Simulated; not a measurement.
Ga18TeN17 (charge +1): geometry relaxation (part 1 of 3)

The run: geometry relaxation of Ga18TeN17 (defect cell, 36 atoms in the cell, total charge +1). Method and program: DFT PBE, scalar-relativistic, plane waves, PAW, no spin polarisation.

The structure derives from a Materials Project entry. It belongs to a series of runs on one base structure; here: Te_N, charge +1, atoms relaxed at the host's cell.

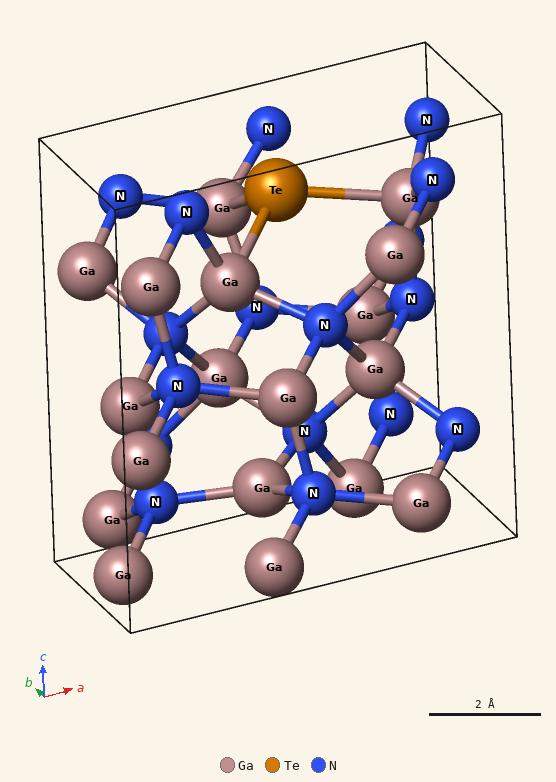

**Figure 1.** The structure as given in the input (ball-and-stick view of the cell of the calculation, seen slightly off an axis).

**Input file**
```yaml
crystal:
  lattice:
    - [4.8275357019, 2.787179037, 5.2431089459]
    - [-4.8275357019, 2.787179037, 5.2431089459]
    - [1.0e-10, -5.574358074, 5.2431089459]
  atoms:
    - { symbol: Ga, position: [0.3552085351, 0.3552085351, 0.6885418684] }
    - { symbol: Ga, position: [0.3862830618, 0.7247403587, 0.3930090634] }
    - { symbol: Ga, position: [0.7247403587, 0.0596757301, 0.7196163952] }
    - { symbol: Ga, position: [0.3862830618, 0.0596757301, 0.058073692] }
    - { symbol: Ga, position: [0.7247403587, 0.3862830618, 0.3930090634] }
    - { symbol: Ga, position: [0.0596757301, 0.7247403587, 0.7196163952] }
    - { symbol: Ga, position: [0.7229137247, 0.7229137247, 0.0562470581] }
    - { symbol: Ga, position: [0.0535455509, 0.0535455509, 0.3868788843] }
    - { symbol: Ga, position: [0.0596757301, 0.3862830618, 0.058073692] }
    - { symbol: Ga, position: [0.4321462436, 0.8391386579, 0.7654795769] }
    - { symbol: Ga, position: [0.4441162627, 0.1039187441, 0.4372520774] }
    - { symbol: Ga, position: [0.8391386579, 0.4321462436, 0.7654795769] }
    - { symbol: Ga, position: [0.4321462436, 0.4321462436, 0.1724719913] }
    - { symbol: Ga, position: [0.7786658884, 0.7786658884, 0.4440310485] }
    - { symbol: Ga, position: [0.1039187441, 0.1039187441, 0.777449596] }
    - { symbol: Ga, position: [0.7786658884, 0.1106977152, 0.1119992217] }
    - { symbol: Ga, position: [0.1039187441, 0.4441162627, 0.4372520774] }
    - { symbol: Ga, position: [0.1106977152, 0.7786658884, 0.1119992217] }
    - { symbol: Te, position: [0.5112444643, 0.5112444643, 0.8445777976] }
    - { symbol: "N", position: [0.5154502411, 0.8503785723, 0.5089508417] }
    - { symbol: "N", position: [0.8503785723, 0.1756175083, 0.8487835744] }
    - { symbol: "N", position: [0.5154502411, 0.1756175083, 0.1837119056] }
    - { symbol: "N", position: [0.8503785723, 0.5154502411, 0.5089508417] }
    - { symbol: "N", position: [0.1756175083, 0.8503785723, 0.8487835744] }
    - { symbol: "N", position: [0.8483520177, 0.8483520177, 0.1816853511] }
    - { symbol: "N", position: [0.1799496933, 0.1799496933, 0.5132830267] }
    - { symbol: "N", position: [0.1756175083, 0.5154502411, 0.1837119056] }
    - { symbol: "N", position: [0.2263246862, 0.5712899802, 0.5596580195] }
    - { symbol: "N", position: [0.2375357851, 0.902686144, 0.2360194773] }
    - { symbol: "N", position: [0.5712899802, 0.2263246862, 0.5596580195] }
    - { symbol: "N", position: [0.2263246862, 0.2263246862, 0.9046233136] }
    - { symbol: "N", position: [0.5739842804, 0.5739842804, 0.2495980282] }
    - { symbol: "N", position: [0.902686144, 0.902686144, 0.5708691184] }
    - { symbol: "N", position: [0.5739842804, 0.9162646949, 0.9073176138] }
    - { symbol: "N", position: [0.902686144, 0.2375357851, 0.2360194773] }
    - { symbol: "N", position: [0.9162646949, 0.5739842804, 0.9073176138] }
  host:
    lattice:
      - [3.2183571346, 0.0, 0.0]
      - [-1.6091785673, 2.787179037, 0.0]
      - [0.0, 0.0, 5.2431089459]
    atoms:
      - { symbol: Ga, position: [0.6666666667, 0.3333333333, 0.4991348446] }
      - { symbol: Ga, position: [0.3333333333, 0.6666666667, 0.9991348446] }
      - { symbol: "N", position: [0.6666666667, 0.3333333333, 0.8758651554] }
      - { symbol: "N", position: [0.3333333333, 0.6666666667, 0.3758651554] }
total_charge: 1
basis:
  ecutwfc: 420
  xc_grid: 2
kpoints:
  mp_grid: { grid: [2, 2, 2], shift: [0.5, 0.5, 0.5] }
hamiltonian:
  xc: pbe
scf:
  occupations: { method: gaussian, width: 0.02 }
output:
  forces: true
  stress: false
  eigenvalues: true
  charged_corrections:
    defect_position: [0.51417727, 0.51417727, 0.84751061]
    epsilon: [[10.4913, 0.0, 0.0], [0.0, 10.4913, 0.0], [0.0, 0.0, 11.6886]]
  write_density: true
  write_potential: true
  elf: true
  volumetric_format: npy
relax:
  adjacent_minimum: "off"
  f_tol: 0.03
  max_steps: 40
```

Run as:
```bash
dft run input.yaml --threads 8 --pin off --max-ram 16384MiB --backend cpu --events-out ev --progress --plain --runs-dir out
```

**Log**
```
Engine: dft, aarch64-unknown-linux-gnu
Pseudopotentials: kind: paw
Pseudopotential: Ga, paw, valence charge 13, recommended cutoff 420 eV (normal), Ga.paw
Pseudopotential: Te, paw, valence charge 16, recommended cutoff 420 eV (normal), Te.paw
Pseudopotential: N, paw, valence charge 5, recommended cutoff 420 eV (normal), N.paw
Functional definition: PBE
  parameter kappa = 0.804
  parameter beta = 0.06672455060314922
  exchange = pbe_x(kappa = kappa, mu = beta*pi^2/3)
  correlation = pbe_c(beta = beta)
Crystal: 36 atoms, lattice volume = 423.283 Å³
Basis set: ecut = 420 eV, 8267 PW (Γ), exchange–correlation on 108×108×108 points (8 copies of the dense FFT grid, shifted against one another)
Bands: 203, of which v1, the nominal top of the filled ones, is band 167 counted from 1 (166 counted from 0)
Symmetry: 6 space group operations
Space group: R3m (ITA 160), of the structure as read, at distance tolerance 7.5e-5 Å
k-points: 2 of 8 (time reversal used)
Non-local potential: Ga, projectors of the file, l = 0: 2, l = 1: 2, l = 2: 3, l = 3: 1
Non-local potential: Te, projectors of the file, l = 0: 2, l = 1: 2, l = 2: 2, l = 3: 2
Non-local potential: N, projectors of the file, l = 0: 2, l = 1: 2, l = 2: 1
PAW form: soft (Blöchl's): semilocal exchange-correlation on the pseudo side does not see the compensation charge
PAW one-centre angular grid: Ga, 590 points (default); XC on 64 Gauss nodes
PAW one-centre angular grid: Te, 590 points (default); XC on 64 Gauss nodes
PAW one-centre angular grid: N, 110 points (default); XC on 64 Gauss nodes
Initial density: superposition of atomic densities (neutral atoms scaled as one to the charged cell's electrons: chi_scale 0, normalization atom), corrected by the library's trained network
Initial wavefunctions: pseudopotential atomic-orbital guess
Functional: x = pbe(κ = 0.804, μ = 0.2195149727645171), c = pbe(β = 0.06672455060314922)
SCF iter   1: F=—  HF=-81625.201133 eV  |F-HF|=—  |Δ(HF+E_count)|=         —  Δρ=1.37e-2  dr2=5.58e-1  ethr=1.77e-3  ⟨swp⟩=6.0  Hψ=1707  notcnv=0  defer=1
preconditioner: auto → Resta (q_TF=auto, 2.623 Å⁻¹)  ε∞=4.8  [insulator: Δε(μ)=2.372 eV  Ē_g=16.622 eV  σ=0.020 eV  W_gap=1.00  n_scr=130 (ndim 8)  ℏωp=32.5 eV  f_vac=0.007  D(μ)=0.00/eV (n_scr^D=0)  ε∞_Penn≈4.8]
SCF iter   2: F=—  HF=-81625.006420 eV  |F-HF|=—  |Δ(HF+E_count)|=   1.95e-1  Δρ=4.53e-3  dr2=1.10e-1  ethr=1.67e-4  ⟨swp⟩=2.0  Hψ=767  notcnv=0  defer=63
SCF iter   3: F=—  HF=-81624.960390 eV  |F-HF|=—  |Δ(HF+E_count)|=   4.60e-2  Δρ=2.11e-3  dr2=2.77e-2  ethr=3.28e-5  ⟨swp⟩=2.0  Hψ=642  notcnv=0  defer=63
SCF iter   4: F=—  HF=-81624.953315 eV  |F-HF|=—  |Δ(HF+E_count)|=   7.07e-3  Δρ=8.75e-4  dr2=2.72e-3  ethr=8.30e-6  ⟨swp⟩=2.0  Hψ=658  notcnv=0  defer=63
SCF iter   5: F=—  HF=-81624.953535 eV  |F-HF|=—  |Δ(HF+E_count)|=   2.20e-4  Δρ=1.27e-4  dr2=7.16e-5  ethr=8.15e-7  ⟨swp⟩=2.0  Hψ=709  notcnv=0  defer=63
SCF iter   6: F=—  HF=-81624.953567 eV  |F-HF|=—  |Δ(HF+E_count)|=   3.17e-5  Δρ=6.78e-5  dr2=1.88e-5  ethr=6.74e-9  ⟨swp⟩=17.0  Hψ=4601  notcnv=0
SCF iter   7: F=-81624.953563 eV  HF=-81624.953565 eV  |F-HF|=1.97e-6  |Δ(HF+E_count)|=   1.47e-6  Δρ=2.90e-5  dr2=3.44e-6  ethr=5.64e-9  ⟨swp⟩=12.0  Hψ=3800  notcnv=0
SCF 1 converged in 7 iterations: F = -81624.953563 eV  dr2 = 3.44e-6
  greatest PAW one-centre occupation: 0.998 electrons in one spin orbital (limit 2), on the Te atom at site 18 (counted from 0), in its partial waves of l = 2
relax step   1: F+E_penalty+E_count = -81624.95356320 eV  Δ(F+E_penalty+E_count) = +0.000e0 eV  max|allowed force component| = 4.384e-1 eV/Å  Δτ_max = 0.0000 Å  (7 SCF iters, dr2 threshold 2.25e-5 eV, accepted)
Initial density: handed on by an earlier stage of this run
Initial wavefunctions: those handed on with the density
iter 1 solved again at ethr=4.74e-6 eV; its pass at ethr=3.10e-3 eV (dr2=1.58e-2 eV) is discarded
SCF iter   1: F=—  HF=-81624.989298 eV  |F-HF|=—  |Δ(HF+E_count)|=         —  Δρ=3.19e-3  dr2=1.58e-2  ethr=4.74e-6  ⟨swp⟩=2.0  Hψ=1075  notcnv=0  defer=59
preconditioner: auto → Resta (q_TF=auto, 2.623 Å⁻¹)  ε∞=4.9  [insulator: Δε(μ)=2.641 eV  Ē_g=16.352 eV  σ=0.020 eV  W_gap=1.00  n_scr=130 (ndim 8)  ℏωp=32.5 eV  f_vac=0.010  D(μ)=0.00/eV (n_scr^D=0)  ε∞_Penn≈4.9]
SCF iter   2: F=—  HF=-81624.985124 eV  |F-HF|=—  |Δ(HF+E_count)|=   4.17e-3  Δρ=1.57e-3  dr2=3.87e-3  ethr=4.73e-6  ⟨swp⟩=2.0  Hψ=647  notcnv=0  defer=59
SCF iter   3: F=—  HF=-81624.983949 eV  |F-HF|=—  |Δ(HF+E_count)|=   1.18e-3  Δρ=2.10e-4  dr2=2.29e-4  ethr=1.16e-6  ⟨swp⟩=2.0  Hψ=680  notcnv=0  defer=59
SCF iter   4: F=—  HF=-81624.983958 eV  |F-HF|=—  |Δ(HF+E_count)|=   9.38e-6  Δρ=1.10e-4  dr2=6.84e-5  ethr=6.84e-8  ⟨swp⟩=2.0  Hψ=671  notcnv=0  defer=59
SCF iter   5: F=-81624.983948 eV  HF=-81624.983950 eV  |F-HF|=1.79e-6  |Δ(HF+E_count)|=   8.09e-6  Δρ=3.03e-5  dr2=4.37e-6  ethr=3.60e-9  ⟨swp⟩=15.0  Hψ=3835  notcnv=0
SCF 2 converged in 5 iterations: F = -81624.983948 eV  dr2 = 4.37e-6
relax step   2: F+E_penalty+E_count = -81624.98394821 eV  Δ(F+E_penalty+E_count) = -3.039e-2 eV  max|allowed force component| = 2.120e-1 eV/Å  Δτ_max = 0.0323 Å  (5 SCF iters, dr2 threshold 1.20e-5 eV, accepted)
SCF iter   1: F=—  HF=-81624.989966 eV  |F-HF|=—  |Δ(HF+E_count)|=         —  Δρ=7.99e-4  dr2=1.46e-3  ethr=3.38e-6  ⟨swp⟩=3.0  Hψ=839  notcnv=0  defer=59
preconditioner: auto → Resta (q_TF=auto, 2.623 Å⁻¹)  ε∞=4.9  [insulator: Δε(μ)=2.630 eV  Ē_g=16.347 eV  σ=0.020 eV  W_gap=1.00  n_scr=130 (ndim 8)  ℏωp=32.5 eV  f_vac=0.010  D(μ)=0.00/eV (n_scr^D=0)  ε∞_Penn≈4.9]
SCF iter   2: F=—  HF=-81624.989197 eV  |F-HF|=—  |Δ(HF+E_count)|=   7.69e-4  Δρ=3.86e-4  dr2=3.02e-4  ethr=4.36e-7  ⟨swp⟩=2.0  Hψ=504  notcnv=0  defer=59
SCF iter   3: F=—  HF=-81624.989143 eV  |F-HF|=—  |Δ(HF+E_count)|=   5.41e-5  Δρ=6.90e-5  dr2=2.09e-5  ethr=9.03e-8  ⟨swp⟩=2.0  Hψ=664  notcnv=0  defer=59
SCF iter   4: F=—  HF=-81624.989141 eV  |F-HF|=—  |Δ(HF+E_count)|=   1.55e-6  Δρ=2.54e-5  dr2=3.68e-6  ethr=8.41e-10  ⟨swp⟩=16.0  Hψ=3917  notcnv=0
SCF iter   5: F=-81624.989141 eV  HF=-81624.989142 eV  |F-HF|=5.19e-7  |Δ(HF+E_count)|=   3.86e-7  Δρ=1.11e-5  dr2=5.74e-7  ethr=8.41e-10  ⟨swp⟩=10.0  Hψ=3432  notcnv=0
SCF 3 converged in 5 iterations: F = -81624.989141 eV  dr2 = 5.74e-7
relax step   3: F+E_penalty+E_count = -81624.98914135 eV  Δ(F+E_penalty+E_count) = -5.193e-3 eV  max|allowed force component| = 7.416e-2 eV/Å  Δτ_max = 0.0128 Å  (5 SCF iters, dr2 threshold 2.81e-6 eV, accepted)
SCF iter   1: F=—  HF=-81624.989900 eV  |F-HF|=—  |Δ(HF+E_count)|=         —  Δρ=1.10e-3  dr2=1.98e-3  ethr=7.32e-6  ⟨swp⟩=3.0  Hψ=832  notcnv=0  defer=59
preconditioner: auto → Resta (q_TF=auto, 2.623 Å⁻¹)  ε∞=4.9  [insulator: Δε(μ)=2.637 eV  Ē_g=16.348 eV  σ=0.020 eV  W_gap=1.00  n_scr=130 (ndim 8)  ℏωp=32.5 eV  f_vac=0.010  D(μ)=0.00/eV (n_scr^D=0)  ε∞_Penn≈4.9]
SCF iter   2: F=—  HF=-81624.989430 eV  |F-HF|=—  |Δ(HF+E_count)|=   4.70e-4  Δρ=5.22e-4  dr2=4.20e-4  ethr=5.93e-7  ⟨swp⟩=2.0  Hψ=741  notcnv=0  defer=59
SCF iter   3: F=—  HF=-81624.989371 eV  |F-HF|=—  |Δ(HF+E_count)|=   5.90e-5  Δρ=1.40e-4  dr2=6.47e-5  ethr=1.26e-7  ⟨swp⟩=2.0  Hψ=651  notcnv=0  defer=59
SCF iter   4: F=—  HF=-81624.988978 eV  |F-HF|=—  |Δ(HF+E_count)|=   3.92e-4  Δρ=3.47e-5  dr2=6.88e-6  ethr=1.94e-8  ⟨swp⟩=2.0  Hψ=655  notcnv=0  defer=59
SCF iter   5: F=—  HF=-81624.988979 eV  |F-HF|=—  |Δ(HF+E_count)|=   1.04e-6  Δρ=1.52e-5  dr2=1.08e-6  ethr=2.06e-9  ⟨swp⟩=2.0  Hψ=649  notcnv=0  defer=59
SCF iter   6: F=-81624.988979 eV  HF=-81624.988979 eV  |F-HF|=1.39e-8  |Δ(HF+E_count)|=   3.53e-7  Δρ=4.25e-6  dr2=9.71e-8  ethr=2.99e-11  ⟨swp⟩=13.0  Hψ=3267  notcnv=0
SCF 4 converged in 6 iterations: F = -81624.988979 eV  dr2 = 9.71e-8
relax step   4: F+E_penalty+E_count = -81624.98897911 eV  Δ(F+E_penalty+E_count) = +1.622e-4 eV  max|allowed force component| = 1.118e-1 eV/Å  Δτ_max = 0.0129 Å  (6 SCF iters, rejected (line search))
SCF iter   1: F=—  HF=-81624.990082 eV  |F-HF|=—  |Δ(HF+E_count)|=         —  Δρ=1.10e-3  dr2=1.97e-3  ethr=5.93e-6  ⟨swp⟩=3.0  Hψ=832  notcnv=0  defer=59
preconditioner: auto → Resta (q_TF=auto, 2.623 Å⁻¹)  ε∞=4.9  [insulator: Δε(μ)=2.626 eV  Ē_g=16.348 eV  σ=0.020 eV  W_gap=1.00  n_scr=130 (ndim 8)  ℏωp=32.5 eV  f_vac=0.010  D(μ)=0.00/eV (n_scr^D=0)  ε∞_Penn≈4.9]
SCF iter   2: F=—  HF=-81624.989609 eV  |F-HF|=—  |Δ(HF+E_count)|=   4.73e-4  Δρ=5.21e-4  dr2=4.16e-4  ethr=5.91e-7  ⟨swp⟩=2.0  Hψ=736  notcnv=0  defer=59
SCF iter   3: F=—  HF=-81624.989562 eV  |F-HF|=—  |Δ(HF+E_count)|=   4.78e-5  Δρ=1.40e-4  dr2=6.36e-5  ethr=1.24e-7  ⟨swp⟩=2.0  Hψ=651  notcnv=0  defer=59
SCF iter   4: F=—  HF=-81624.989141 eV  |F-HF|=—  |Δ(HF+E_count)|=   4.21e-4  Δρ=3.41e-5  dr2=6.56e-6  ethr=1.90e-8  ⟨swp⟩=2.0  Hψ=658  notcnv=0  defer=59
SCF iter   5: F=—  HF=-81624.989142 eV  |F-HF|=—  |Δ(HF+E_count)|=   1.06e-6  Δρ=1.45e-5  dr2=9.74e-7  ethr=1.96e-9  ⟨swp⟩=2.0  Hψ=665  notcnv=0  defer=59
SCF iter   6: F=-81624.989142 eV  HF=-81624.989142 eV  |F-HF|=9.42e-9  |Δ(HF+E_count)|=   3.32e-7  Δρ=4.11e-6  dr2=9.16e-8  ethr=2.99e-11  ⟨swp⟩=13.5  Hψ=3211  notcnv=0
SCF 5 converged in 6 iterations: F = -81624.989142 eV  dr2 = 9.16e-8
relax step   5: F+E_penalty+E_count = -81624.98914170 eV  Δ(F+E_penalty+E_count) = -3.526e-7 eV  max|allowed force component| = 7.417e-2 eV/Å  Δτ_max = 0.0000 Å  (6 SCF iters, accepted)
SCF iter   1: F=—  HF=-81624.989892 eV  |F-HF|=—  |Δ(HF+E_count)|=         —  Δρ=1.10e-3  dr2=1.96e-3  ethr=5.89e-6  ⟨swp⟩=3.0  Hψ=832  notcnv=0  defer=59
preconditioner: auto → Resta (q_TF=auto, 2.623 Å⁻¹)  ε∞=4.9  [insulator: Δε(μ)=2.636 eV  Ē_g=16.348 eV  σ=0.020 eV  W_gap=1.00  n_scr=130 (ndim 8)  ℏωp=32.5 eV  f_vac=0.010  D(μ)=0.00/eV (n_scr^D=0)  ε∞_Penn≈4.9]
SCF iter   2: F=—  HF=-81624.989428 eV  |F-HF|=—  |Δ(HF+E_count)|=   4.65e-4  Δρ=5.19e-4  dr2=4.13e-4  ethr=5.88e-7  ⟨swp⟩=2.0  Hψ=741  notcnv=0  defer=59
SCF iter   3: F=—  HF=-81624.989385 eV  |F-HF|=—  |Δ(HF+E_count)|=   4.28e-5  Δρ=1.39e-4  dr2=6.28e-5  ethr=1.24e-7  ⟨swp⟩=2.0  Hψ=651  notcnv=0  defer=59
SCF iter   4: F=—  HF=-81624.988992 eV  |F-HF|=—  |Δ(HF+E_count)|=   3.93e-4  Δρ=3.41e-5  dr2=6.52e-6  ethr=1.88e-8  ⟨swp⟩=2.0  Hψ=655  notcnv=0  defer=59
SCF iter   5: F=—  HF=-81624.988993 eV  |F-HF|=—  |Δ(HF+E_count)|=   1.08e-6  Δρ=1.50e-5  dr2=1.03e-6  ethr=1.95e-9  ⟨swp⟩=2.0  Hψ=665  notcnv=0  defer=59
SCF iter   6: F=-81624.988993 eV  HF=-81624.988993 eV  |F-HF|=1.17e-8  |Δ(HF+E_count)|=   3.50e-7  Δρ=4.12e-6  dr2=9.10e-8  ethr=2.99e-11  ⟨swp⟩=13.5  Hψ=3219  notcnv=0
SCF 6 converged in 6 iterations: F = -81624.988993 eV  dr2 = 9.10e-8
relax step   6: F+E_penalty+E_count = -81624.98899283 eV  Δ(F+E_penalty+E_count) = +1.489e-4 eV  max|allowed force component| = 1.108e-1 eV/Å  Δτ_max = 0.0128 Å  (6 SCF iters, rejected (line search))
SCF iter   1: F=—  HF=-81624.990688 eV  |F-HF|=—  |Δ(HF+E_count)|=         —  Δρ=7.79e-4  dr2=9.62e-4  ethr=2.66e-6  ⟨swp⟩=2.0  Hψ=821  notcnv=0  defer=59
preconditioner: auto → Resta (q_TF=auto, 2.623 Å⁻¹)  ε∞=4.9  [insulator: Δε(μ)=2.627 eV  Ē_g=16.347 eV  σ=0.020 eV  W_gap=1.00  n_scr=130 (ndim 8)  ℏωp=32.5 eV  f_vac=0.010  D(μ)=0.00/eV (n_scr^D=0)  ε∞_Penn≈4.9]
SCF iter   2: F=—  HF=-81624.990451 eV  |F-HF|=—  |Δ(HF+E_count)|=   2.37e-4  Δρ=3.66e-4  dr2=1.99e-4  ethr=2.88e-7  ⟨swp⟩=2.0  Hψ=743  notcnv=0  defer=59
SCF iter   3: F=—  HF=-81624.990434 eV  |F-HF|=—  |Δ(HF+E_count)|=   1.71e-5  Δρ=1.05e-4  dr2=3.32e-5  ethr=5.95e-8  ⟨swp⟩=2.0  Hψ=653  notcnv=0  defer=59
SCF iter   4: F=—  HF=-81624.990018 eV  |F-HF|=—  |Δ(HF+E_count)|=   4.16e-4  Δρ=2.45e-5  dr2=3.95e-6  ethr=9.93e-9  ⟨swp⟩=2.0  Hψ=658  notcnv=0  defer=59
SCF iter   5: F=—  HF=-81624.990019 eV  |F-HF|=—  |Δ(HF+E_count)|=   2.65e-7  Δρ=1.06e-5  dr2=5.43e-7  ethr=1.18e-9  ⟨swp⟩=2.0  Hψ=657  notcnv=0  defer=59
SCF iter   6: F=-81624.990018 eV  HF=-81624.990018 eV  |F-HF|=1.03e-8  |Δ(HF+E_count)|=   1.97e-7  Δρ=3.13e-6  dr2=4.97e-8  ethr=2.99e-11  ⟨swp⟩=14.5  Hψ=3174  notcnv=0
SCF 7 converged in 6 iterations: F = -81624.990018 eV  dr2 = 4.97e-8
relax step   7: F+E_penalty+E_count = -81624.99001836 eV  Δ(F+E_penalty+E_count) = -8.767e-4 eV  max|allowed force component| = 2.825e-2 eV/Å  Δτ_max = 0.0063 Å  (6 SCF iters, accepted)
```

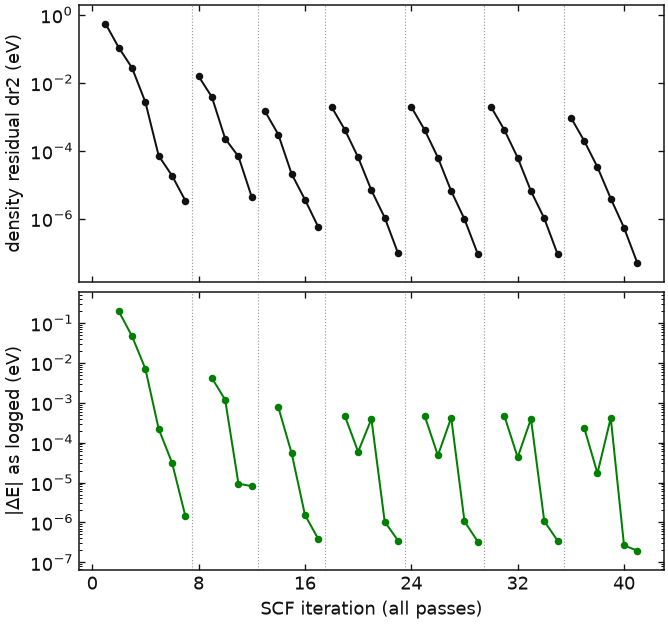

**Figure 2.** Convergence of the self-consistent field: density residual dr2 and size of the energy change against the SCF iteration. The dotted lines part the SCF passes of the relaxation: geometry steps, rejected trials and re-solves on a re-selected basis. The 7 passes take 5 to 7 iterations each, 41 in all.

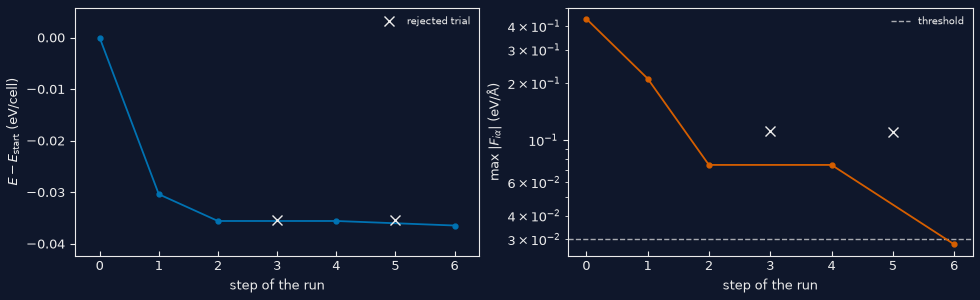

**Figure 3.** Progress of the relaxation, step by step (the first geometry is step 0 here and step 1 in the log).

The PBE relaxation behind this (36 atoms in its input) took 47 s of wall time on 8 threads of Arm Neoverse V1, with a peak memory of 1.3 GiB. The machine was shared, so the time is rough. The program was a development build.
